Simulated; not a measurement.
## Charge state −1 of Bi_Si in SiC (P6_3mc)

One charge state (−1) of a substitutional impurity in SiC (P6_3mc), run in a cell of 108 host atoms with 1 Si taken out and 1 Bi put in.

Main program and level: unnamed code; plane-wave PAW DFT, r2SCAN; relaxation and single points of a defect supercell at fixed charge in a uniform background.

## Step 1: The structure

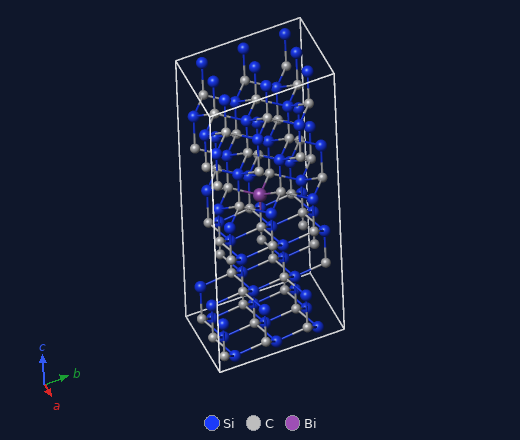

The cell as given, slightly off an axis (silicon blue, carbon light grey, bismuth purple). Some periodic images of atoms are drawn too.

The cell holds 108 atoms: 53 Si, 54 C and 1 Bi. Cell: a = 9.236 Å, b = 9.236 Å, c = 15.108 Å, α = 90.0°, β = 90.0°, γ = 120.0°. It derives from SiC (space group P6_3mc). Nearest the centre at fractional (0.667, 0.667, 0.500): Bi101 at 0.00 Å, C71 at 1.89 Å, C107 at 1.89 Å, C59 at 1.89 Å, C104 at 1.89 Å, Si77 at 3.08 Å, Si53 at 3.08 Å, Si5 at 3.08 Å. The cell carries charge −1.

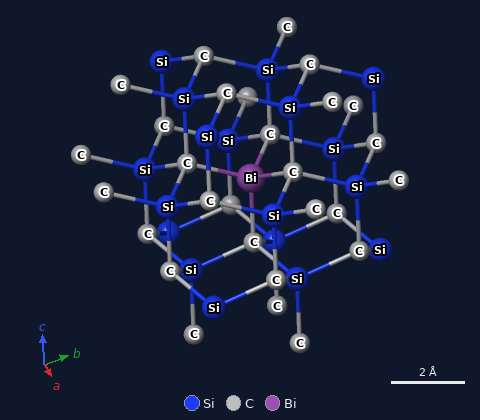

The atoms within 5 Å of the centre.

Known beforehand: the electronic dielectric constant, (7.09, 7.09, 7.35), and the static one, (10.43, 10.43, 10.95), computed on the host (DFPT, PBEsol, on the r2SCAN cell), and a cell off the functional's own equilibrium shifts the ionic part.

The cell's shortest repeat is 9.2 Å.

The total moment is held at 2 μB.

## Step 2: Relaxing the atoms, r2SCAN

Random displacements of about 0.05 Å break the site symmetry at the start, so that the relaxation can reach a distorted minimum if there is one. Forces are taken at one point at (¼, ¼, ¼). The cell holds 1 electron more than the neutral one, with a uniform background that keeps it neutral on the whole. The moment is locked at 2 μB to get this spin state; other moments, where tried, are runs of their own.

The input, qm1_M2.relax/input.yaml:

```yaml
crystal:
  lattice:
    - [9.23599493, 0.0, 0.0]
    - [-4.61799746, 7.99860624, 0.0]
    - [0.0, 0.0, 15.1078644]
  atoms:
    - { symbol: Si, position: [0.11111111, 0.22222222, 0.8329854] }
    - { symbol: Si, position: [0.22222222, 0.11111111, 0.3329854] }
[... 2 atom lines left out ...]
    - { symbol: Si, position: [0.0, 0.0, 0.49972248] }
[... 2 atom lines left out ...]
    - { symbol: C, position: [0.0, 0.0, 0.37436694] }
[... 2 atom lines left out ...]
    - { symbol: C, position: [0.22222222, 0.11111111, 0.54152848] }
[... 2 atom lines left out ...]
    - { symbol: Si, position: [0.22222222, 0.44444444, 0.3329854] }
    - { symbol: Si, position: [0.22222222, 0.44444444, 0.66650102] }
[... 7 atom lines left out ...]
    - { symbol: C, position: [0.22222222, 0.44444444, 0.54152848] }
[... 5 atom lines left out ...]
    - { symbol: Si, position: [0.0, 0.66666667, 0.49972248] }
[... 2 atom lines left out ...]
    - { symbol: C, position: [0.0, 0.66666667, 0.37436694] }
    - { symbol: C, position: [0.11111111, 0.88888889, 0.70799668] }
[... 1 atom line left out ...]
    - { symbol: C, position: [0.22222222, 0.77777778, 0.54152848] }
[... 5 atom lines left out ...]
    - { symbol: Si, position: [0.33333333, 0.0, 0.49972248] }
[... 3 atom lines left out ...]
    - { symbol: C, position: [0.44444444, 0.22222222, 0.70799668] }
[... 1 atom line left out ...]
    - { symbol: C, position: [0.55555556, 0.11111111, 0.54152848] }
[... 2 atom lines left out ...]
    - { symbol: Si, position: [0.55555556, 0.44444444, 0.3329854] }
    - { symbol: Si, position: [0.55555556, 0.44444444, 0.66650102] }
[... 1 atom line left out ...]
    - { symbol: Si, position: [0.33333333, 0.33333333, 0.49972248] }
[... 2 atom lines left out ...]
    - { symbol: C, position: [0.33333333, 0.33333333, 0.37436694] }
    - { symbol: C, position: [0.44444444, 0.55555556, 0.70799668] }
    - { symbol: C, position: [0.55555556, 0.44444444, 0.20799668] }
    - { symbol: C, position: [0.55555556, 0.44444444, 0.54152848] }
[... 2 atom lines left out ...]
    - { symbol: Si, position: [0.55555556, 0.77777778, 0.3329854] }
    - { symbol: Si, position: [0.55555556, 0.77777778, 0.66650102] }
[... 1 atom line left out ...]
    - { symbol: Si, position: [0.33333333, 0.66666667, 0.49972248] }
[... 2 atom lines left out ...]
    - { symbol: C, position: [0.33333333, 0.66666667, 0.37436694] }
    - { symbol: C, position: [0.44444444, 0.88888889, 0.70799668] }
    - { symbol: C, position: [0.55555556, 0.77777778, 0.20799668] }
    - { symbol: C, position: [0.55555556, 0.77777778, 0.54152848] }
[... 2 atom lines left out ...]
    - { symbol: Si, position: [0.88888889, 0.11111111, 0.3329854] }
    - { symbol: Si, position: [0.88888889, 0.11111111, 0.66650102] }
[... 1 atom line left out ...]
    - { symbol: Si, position: [0.66666667, 0.0, 0.49972248] }
[... 2 atom lines left out ...]
    - { symbol: C, position: [0.66666667, 0.0, 0.37436694] }
[... 2 atom lines left out ...]
    - { symbol: C, position: [0.88888889, 0.11111111, 0.54152848] }
[... 2 atom lines left out ...]
    - { symbol: Si, position: [0.88888889, 0.44444444, 0.3329854] }
    - { symbol: Si, position: [0.88888889, 0.44444444, 0.66650102] }
[... 1 atom line left out ...]
    - { symbol: Si, position: [0.66666667, 0.33333333, 0.49972248] }
[... 2 atom lines left out ...]
    - { symbol: C, position: [0.66666667, 0.33333333, 0.37436694] }
    - { symbol: C, position: [0.77777778, 0.55555556, 0.70799668] }
[... 1 atom line left out ...]
    - { symbol: C, position: [0.88888889, 0.44444444, 0.54152848] }
[... 2 atom lines left out ...]
    - { symbol: Si, position: [0.88888889, 0.77777778, 0.3329854] }
    - { symbol: Si, position: [0.88888889, 0.77777778, 0.66650102] }
[... 1 atom line left out ...]
    - { symbol: Bi, position: [0.66666667, 0.66666667, 0.49972248] }
[... 2 atom lines left out ...]
    - { symbol: C, position: [0.66666667, 0.66666667, 0.37436694] }
    - { symbol: C, position: [0.77777778, 0.88888889, 0.70799668] }
    - { symbol: C, position: [0.88888889, 0.77777778, 0.20799668] }
    - { symbol: C, position: [0.88888889, 0.77777778, 0.54152848] }
    - { symbol: C, position: [0.77777778, 0.88888889, 0.04152848] }
  host:
    repeats: [3, 3, 1]
    atoms:
      - { symbol: Si, position: [0.33333333, 0.66666667, 0.8329854] }
      - { symbol: Si, position: [0.66666667, 0.33333333, 0.3329854] }
      # ... 10 more atoms of the perfect host
total_charge: -1
basis:
  ecutwfc: 500
  xc_grid: 2
hamiltonian:
  xc: r2scan
  pseudopotentials: { kind: paw, paw: { folder: soft_1 } }
kpoints:
  mp_grid: { grid: [1, 1, 1], shift: [0.25, 0.25, 0.25] }
magnetization:
  spin_polarized: true
  initial_magnetization: 2
  spin_locking: { lock_magnetization: hard }
scf:
  occupations: { method: fixed }
  max_iter: 80
output:
  forces: true
  charged_corrections:
    epsilon: [7.09, 7.09, 7.35]
    static_epsilon: [10.43, 10.43, 10.95]
    defect_position: [0.666667, 0.666667, 0.499722]
relax:
  f_tol: 0.02
  max_steps: 80
  random_displacement: { amplitude: 0.05, seed: 600 }
checkpoint:
  write: "../qm1_M2.relax.run"
  compress: false
  write_wavefunctions: true
  write_every: 100000
```

Run with:

```bash
> dft run input.yaml --threads 4 --pin off --max-ram 15073MiB --backend cpu --events-out ev --progress --plain --runs-dir out
```

Numbers of over 12 decimals in the logs are rounded to 6 here.

Log:

```text
[... repeated set-up lines and file paths are left out, and long positions are rounded to six places ...]
Warning: This run holds its total moment fixed (magnetization.spin_locking.lock_magnetization: hard) and mixes its density by anderson or broyden (scf.mixing.algorithm, typed or taken by auto). [...]
Engine: dft, aarch64-unknown-linux-gnu
Pseudopotentials: kind: paw
Pseudopotential: Si, paw, valence charge 4, recommended cutoff 500 eV (meta_gga), soft_1/Si.paw
Pseudopotential: C, paw, valence charge 4, recommended cutoff 500 eV (meta_gga), soft_1/C.paw
Pseudopotential: Bi, paw, valence charge 15, recommended cutoff 500 eV (meta_gga), soft_1/Bi.paw
Functional definition: r2SCAN
  parameter k0 = 0.174
  parameter k1 = 0.065
  parameter a1 = 4.9479
  exchange = r2scan_x(k0 = k0, k1 = k1, a1 = a1)
  correlation = r2scan_c
Crystal: 108 atoms, lattice volume = 1116.095 Å³
Basis set: ecut = 500 eV, 28399 PW (Γ), exchange–correlation on 144×144×240 points (8 copies of the dense FFT grid, shifted against one another)
Bands: 331, of which v1, the nominal top of the filled ones, is band 222 counted from 1 (221 counted from 0)
Symmetry: 1 space group operations
k-points: 1
Non-local potential: Si, projectors of the file, l = 0: 2, l = 1: 2, l = 2: 1
Non-local potential: C, projectors of the file, l = 0: 2, l = 1: 2, l = 2: 1
Non-local potential: Bi, projectors of the file, l = 0: 2, l = 1: 2, l = 2: 2, l = 3: 1
PAW form: soft (Blöchl's): semilocal exchange-correlation on the pseudo side does not see the compensation charge
PAW frozen core: Si, regenerated for the run's functional (the file was generated under x = pbe(κ = 0.804, μ = 0.219515), c = pbe(β = 0.066725))
PAW frozen core: C, regenerated for the run's functional (the file was generated under x = pbe(κ = 0.804, μ = 0.219515), c = pbe(β = 0.066725))
PAW frozen core: Bi, regenerated for the run's functional (the file was generated under x = pbe(κ = 0.804, μ = 0.219515), c = pbe(β = 0.066725))
PAW one-centre angular grid: Si, 302 points (default); XC on 160 Gauss nodes
PAW one-centre angular grid: C, 302 points (default); XC on 219 of its mesh's 2255 points in the sphere
PAW one-centre angular grid: Bi, 590 points (default); XC on 160 Gauss nodes
Initial density: superposition of atomic densities (chi_scale 0.1, normalization cell)
Starting moments: Σ|m| = 2 μB on 108 of 108 sites
Initial wavefunctions: pseudopotential atomic-orbital guess
Functional: x = r2scan, c = r2scan; τ floored in thin density (d = 2e-4 eV/Å³)
SCF iter   1: F=—  HF=-59955.958403 eV  |F-HF|=—  |Δ(HF+E_count)|=         —  Δρ=7.21e-2 (↑7.11e-2 ↓7.21e-2)  dr2=2.85e2  dr2_τ=7.55e0  dr2_m=8.73e-3  M=2.000 μB ∫|m|=2.000 μB  β_m=1.20  ethr=3.10e-3  ⟨swp⟩=5.0  Hψ=2252  notcnv=0  defer=210
preconditioner: auto → Resta (q_TF=auto, 2.340 Å⁻¹)  ε∞=3.8  [insulator: Δε(μ)=0.243 eV  Ē_g=13.781 eV  n_scr=244 (ndim 8)  ℏωp=23.2 eV  f_vac=0.000  ε∞_Penn≈3.8]
spin=Collinear: Resta preconditioning applied to the charge; magnetization (m = ρ↑ − ρ↓) channel mixes plain (no charge-response kernel on spin).
SCF iter   2: F=—  HF=-59899.963358 eV  |F-HF|=—  |Δ(HF+E_count)|=    5.60e1  Δρ=4.17e-2 (↑4.16e-2 ↓4.17e-2)  dr2=9.31e1  dr2_τ=3.83e-1  dr2_m=1.18e-3  M=2.000 μB ∫|m|=2.070 μB  β_m=1.20  ethr=3.10e-3  ⟨swp⟩=3.0  Hψ=1125  notcnv=0  defer=214  κ⁻¹=1.0e0(r=1)
SCF iter   3: F=—  HF=-59882.377815 eV  |F-HF|=—  |Δ(HF+E_count)|=    1.76e1  Δρ=1.57e-2 (↑1.57e-2 ↓1.56e-2)  dr2=7.73e0  dr2_τ=3.41e-2  dr2_m=6.30e-4  M=2.000 μB ∫|m|=2.132 μB  β_m=1.20  ethr=3.10e-3  ⟨swp⟩=3.0  Hψ=1020  notcnv=0  defer=211  κ⁻¹=6.2e-2(r=2)
SCF iter   4: F=—  HF=-59883.063252 eV  |F-HF|=—  |Δ(HF+E_count)|=   6.85e-1  Δρ=1.04e-2 (↑1.04e-2 ↓1.03e-2)  dr2=2.70e0  dr2_τ=1.46e-2  dr2_m=3.37e-4  M=2.000 μB ∫|m|=2.118 μB  β_m=1.20  ethr=1.74e-3  ⟨swp⟩=3.0  Hψ=950  notcnv=0  defer=214  κ⁻¹=4.5e-3(r=3)
SCF iter   5: F=—  HF=-59883.462520 eV  |F-HF|=—  |Δ(HF+E_count)|=   3.99e-1  Δρ=2.26e-3 (↑2.23e-3 ↓2.26e-3)  dr2=1.58e-1  dr2_τ=1.17e-3  dr2_m=8.25e-4  M=2.000 μB ∫|m|=2.103 μB  β_m=1.20  ethr=6.08e-4  ⟨swp⟩=2.0  Hψ=459  notcnv=0  defer=214  κ⁻¹=9.7e-4(r=4)
SCF iter   6: F=—  HF=-59883.519802 eV  |F-HF|=—  |Δ(HF+E_count)|=   5.73e-2  Δρ=7.93e-4 (↑7.91e-4 ↓7.93e-4)  dr2=4.92e-2  dr2_τ=1.24e-4  dr2_m=1.62e-4  M=2.000 μB ∫|m|=2.104 μB  β_m=1.20  ethr=3.56e-5  ⟨swp⟩=3.0  Hψ=842  notcnv=0  defer=214  κ⁻¹=3.8e-5(r=5)
SCF iter   7: F=—  HF=-59883.518789 eV  |F-HF|=—  |Δ(HF+E_count)|=   1.01e-3  Δρ=6.35e-4 (↑6.35e-4 ↓6.13e-4)  dr2=1.17e-2  dr2_τ=1.08e-4  dr2_m=1.96e-5  M=2.000 μB ∫|m|=2.098 μB  β_m=1.20  ethr=1.11e-5  ⟨swp⟩=3.5  Hψ=616  notcnv=0  defer=214  κ⁻¹=3.5e-5(r=6)
SCF iter   8: F=—  HF=-59883.521349 eV  |F-HF|=—  |Δ(HF+E_count)|=   2.56e-3  Δρ=2.77e-4 (↑2.63e-4 ↓2.77e-4)  dr2=4.39e-3  dr2_τ=1.72e-5  dr2_m=2.19e-5  M=2.000 μB ∫|m|=2.098 μB  β_m=1.20  ethr=2.64e-6  ⟨swp⟩=3.0  Hψ=842  notcnv=0  defer=214  κ⁻¹=3.9e-6(r=7)
SCF iter   9: F=—  HF=-59883.521168 eV  |F-HF|=—  |Δ(HF+E_count)|=   1.81e-4  Δρ=1.92e-4 (↑1.92e-4 ↓1.90e-4)  dr2=1.89e-3  dr2_τ=6.07e-6  dr2_m=6.11e-6  M=2.000 μB ∫|m|=2.099 μB  β_m=1.20  ethr=9.88e-7  ⟨swp⟩=2.0  Hψ=773  notcnv=0  defer=214  κ⁻¹=2.5e-6(r=8)
[...]
relax step   6: F+E_penalty+E_count = -59891.00968682 eV  Δ(F+E_penalty+E_count) = -9.150e-5 eV  max|allowed force component| = 1.028e-2 eV/Å  Δτ_max = 0.0013 Å  (6 SCF iters, accepted)
NSCF: frozen V_eff on 1 k-points
the band table was solved once a step of the walk had ended and its energy, with any forces and stress, was formed, with the checks that follow a solve (3509 applications of the Hamiltonian). They found nothing against the state; [...]
iter 1 solved again at ethr=1.12e-11 eV; its pass at ethr=3.10e-3 eV (dr2=4.96e-8 eV) is discarded
SCF iter   1: F=—  HF=-59891.009687 eV  |F-HF|=—  |Δ(HF+E_count)|=         —  Δρ=1.09e-6 (↑1.08e-6 ↓1.09e-6)  dr2=4.93e-8  dr2_τ=2.02e-10  dr2_m=3.61e-10  M=2.000 μB ∫|m|=2.087 μB  β_m=1.20  ethr=1.12e-11  ⟨swp⟩=1.0  Hψ=1840  notcnv=0
SCF iter   2: F=-59891.009687 eV  HF=-59891.009687 eV  |F-HF|=5.43e-9  |Δ(HF+E_count)|=   5.76e-9  Δρ=8.09e-7 (↑8.04e-7 ↓8.09e-7)  dr2=2.10e-8  dr2_τ=9.62e-11  dr2_m=1.45e-11  M=2.000 μB ∫|m|=2.087 μB  ethr=1.11e-11  ⟨swp⟩=3.0  Hψ=1153  notcnv=0
SCF 7 converged in 2 iterations: F = -59891.009687 eV  dr2 = 2.10e-8
NSCF: frozen V_eff on 1 k-points
the band table was solved once a step of the walk had ended and its energy, with any forces and stress, was formed, with the checks that follow a solve (2143 applications of the Hamiltonian). They found nothing against the state; [...]
SCF converged after 2 iterations
Stability not checked: this state was not tested for a lower state beside it, because the mixer in use, unlike msr1, does not test its closes by its own steps (another_mixer; see scf.mixing.algorithm and scf.lower_state_search)
Magnetization: 2.0000 μB (223.0000 up, 221.0000 down)
Absolute magnetization: 2.0924 μB (∫|ρ↑−ρ↓|, with the PAW one-centre terms)
Spin contamination: 0.0015 ħ² per cell (⟨S²⟩ above its minimum at these occupations)
Per-site moments (μB) at R_I (Å): [(0.0027404, 0.775106), (0.00378943, 0.775005), (0.00666742, 0.775230), [... 105 left out ...]
Free energy (F): -59891.009687 eV
Harris-Foulkes:  -59891.009687 eV  (|F-HF|=5.43e-9)
Internal energy: -59891.009687 eV  (E = F + TS)
E sigma→0 (E₀):  -59891.009687 eV
Fermi energy:    12.385902 (↑ 12.385902, ↓ 9.357333) eV
--- Per-component energies (eV) ---
  E_band       = 1332.646942
  E_kinetic    = 7461.148339
  E_local      = -6729.617560  (includes V_loc(G=0)·N_el)
  E_nonlocal   = 2776.988303
  E_hartree    = 2404.864420
  E_xc         = -5580.839765
  E_vxc        = -6474.169118  (∫ρ·V_xc dr)
  E_paw        = -43651.380273  (= ΣΔE_a)
  E_vpaw       = -815.741192  (= ΣTr[D̂ρ^β])
  E_aug_tail   = 0.000917  (compensation charges beyond the density's cutoff)
  E_vtau       = 304.308890  (kinetic-family band-sum trace: ∫τ·v_τ [+ j·A + Jᵃ·Aᵃ] dr)
  E_ewald      = -16567.660685
  E_core_change = -4.513382  (= ΣΔE_core)
  E_smearing   = -0.000000  (= −TS)
  E_closure    = 0.000000  (closes the sum)
  E_deformation_potential = -18.317105  (in the stress; not in F)
  Σ components = -59891.009687   (vs F -59891.009687, Δ=0.00e0)
--- Forces (eV/Å), atoms counted from 1 ---
  atom   1  Si     0.00106810     0.00175005     0.00009118
  atom   2  Si    -0.00007614    -0.00246922    -0.00008892
  [... 2 atoms left out ...]
  atom   5  Si    -0.00316565    -0.00039191    -0.00006929
  [... 47 atoms left out ...]
  atom  53  Si    -0.00104839    -0.00109100     0.00050175
  [... 5 atoms left out ...]
  atom  59  C      0.00020741     0.00016044    -0.00065078
  [... 5 atoms left out ...]
  atom  65  Si     0.00074521     0.00189776     0.00010442
  [... 5 atoms left out ...]
  atom  71  C     -0.00090370    -0.00077863     0.00053771
  [... 5 atoms left out ...]
  atom  77  Si    -0.00040676    -0.00017216    -0.00068486
  [... 11 atoms left out ...]
  atom  89  Si     0.00025541    -0.00227122    -0.00040995
  [... 11 atoms left out ...]
  atom 101  Bi     0.00013207     0.00625647     0.00976119
  [... 2 atoms left out ...]
  atom 104  C      0.00026577    -0.00165308    -0.00043830
  [... 2 atoms left out ...]
  atom 107  C      0.00223991     0.00103794    -0.00060069
  [... 1 atom left out ...]
  max |Σ_I F_I| component: 5.76e-2 eV/Å
--- Charged-cell corrections in eV (Makov–Payne, q = -1.000 e, ε = [10.430, 10.430, 10.950]) ---
  F (periodic)     = -59891.009687  (uncorrected; the corrections below are reported, never added to it)
  E_corr1          = +0.166523  (monopole, q²α_M/2ε̄L, of the cell on which ε is isotropic)
  F Makov-Payne    = -59890.843164  (F + E_corr1; no measured alignment; for a localised charge, not one spread in a band: unchecked)
  no potential alignment in this run, which stands beside a crystal: run the host's input off dft write-host-input, and read the two finished runs by dft place-levels (neither reads a slab, a wire or a sheet, whose cell leaves a vacuum)
--- Band table (eV) ---
  k-point 0 ↑: bands = ["-14.0460", "-14.0355", "-14.0328", "-13.8633", [... 323 left out ...] "18.3445", "18.3890", "18.4105", "18.4407"]
  k-point 0 ↓: bands = ["-14.0394", "-14.0259", "-14.0258", "-13.8551", [... 323 left out ...] "18.3805", "18.4274", "18.4527", "18.4818"]
--- Relaxed structure (6 steps of the walk, 6 accepted, 0 SCFs on fresh bases) ---
  F+E_penalty+E_count = -59891.00968682 eV   max|allowed force component| = 1.028e-2 eV/Å
  atoms:
    - { symbol: Si, position: [0.112899, 0.220910, 0.833433] }
    - { symbol: Si, position: [0.221249, 0.112189, 0.332249] }
    [... 2 atoms left out ...]
    - { symbol: Si, position: [0.005284, 0.006866, 0.499907] }
    [... 47 atoms left out ...]
    - { symbol: Si, position: [0.326435, 0.328090, 0.499900] }
    [... 5 atoms left out ...]
    - { symbol: C, position: [0.539342, 0.415241, 0.547907] }
    [... 5 atoms left out ...]
    - { symbol: Si, position: [0.327531, 0.667069, 0.500174] }
    [... 5 atoms left out ...]
    - { symbol: C, position: [0.541818, 0.790858, 0.547892] }
    [... 5 atoms left out ...]
    - { symbol: Si, position: [0.665998, 0.005607, 0.500178] }
    [... 11 atoms left out ...]
    - { symbol: Si, position: [0.665425, 0.327599, 0.500217] }
    [... 11 atoms left out ...]
    - { symbol: Bi, position: [0.667255, 0.666547, 0.499558] }
    [... 2 atoms left out ...]
    - { symbol: C, position: [0.664674, 0.668320, 0.357883] }
    [... 2 atoms left out ...]
    - { symbol: C, position: [0.918392, 0.793968, 0.548088] }
    [... 1 atom left out ...]
```

Run time: 8.1 min. Hardware: 4 threads of Arm Neoverse V1, shared host; peak memory 5.4 GiB.

Step by step:

```
step  energy less that of the first step (eV)  largest force component (eV/Å)
   1                                   0.0000                          9.5044
   2                                  -6.2033                          1.9831
   3                                  -7.4762                          0.1642
   4                                  -7.4786                          0.2999
   5                                  -7.4880                          0.0230
   6                                  -7.4881                          0.0103
```

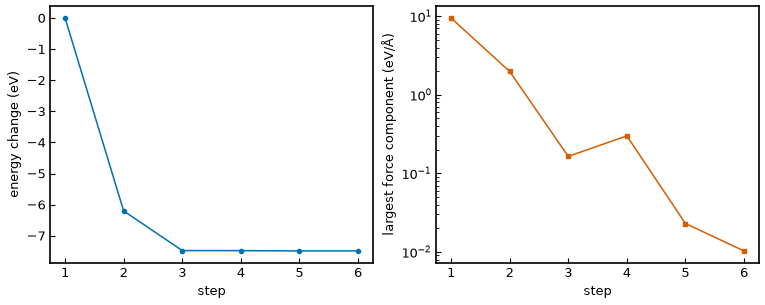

Energy and largest force along the relaxation.

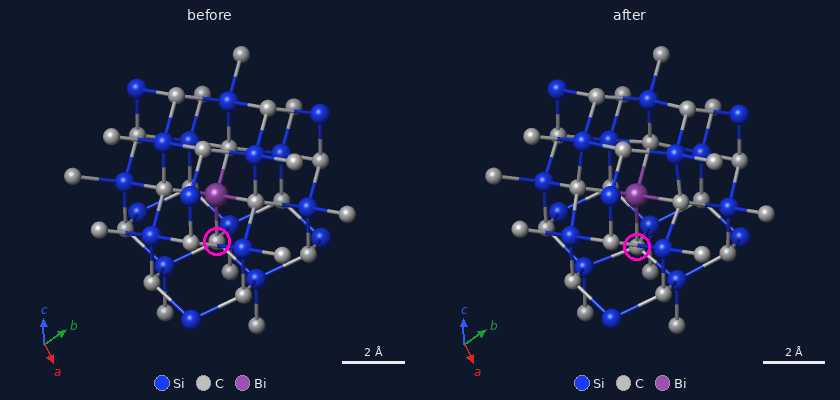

Before and after: the atoms that start within 5 Å of the centre. C104, which moves most, is ringed if it is among them.

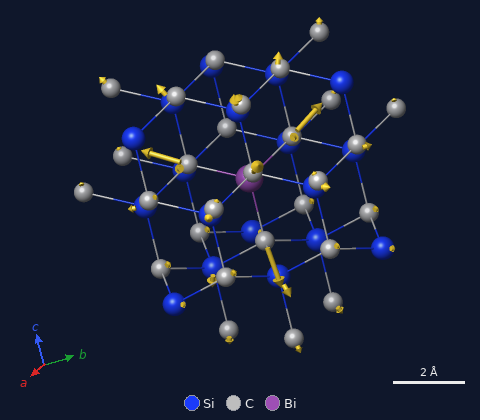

Displacements in the relaxation from the typed sites near the centre, exaggerated, the mean shift taken out; the longest in the cell stands for 0.26 Å.

The atoms that moved most (Å, from the sites as typed, ahead of the random displacement, the mean shift of all atoms taken out):

```
atom      dx      dy      dz  length
C104  -0.029   0.014  -0.255   0.257
C107   0.194   0.130   0.093   0.252
 C59  -0.018  -0.233   0.090   0.251
 C71  -0.191   0.105   0.090   0.236
Si62  -0.061   0.034  -0.074   0.102
Si50  -0.023  -0.033  -0.075   0.085
Si98   0.015   0.034  -0.075   0.084
Si99   0.040   0.019   0.071   0.084
```

The largest force component ends at 0.0103 eV/Å, within the tolerance of 0.02 eV/Å. The energy fell by 7.49 eV, counted from the randomly displaced start.

Neighbours of Bi101 at the end:

```
atom  distance (Å)
 C71         2.127
C107         2.138
 C59         2.139
C104         2.141
Si29         3.121
Si89         3.122
 Si5         3.133
Si53         3.137
Si77         3.137
Si65         3.140
Si98         3.154
Si50         3.156
Si63         3.165
Si51         3.171
Si99         3.173
Si62         3.178
```

(Continued in part 2 of 2.)

[Logs are printed without paths, hosts, clocks, repeated set-up lines and the standing remarks that a program may print on its own settings, such as how far it seeks lower states.]

[Hosts, paths, dates, database ids (printed as entryN), source tags and the programs' standing remarks are cut or masked in the printed files.]

[A defect's name tells the site on which it was built; relaxed atoms can leave that site.]

[For some hosts the program warned that the k-mesh of the response run may be too coarse for force constants and the static dielectric constant; such warnings are not shown here.]
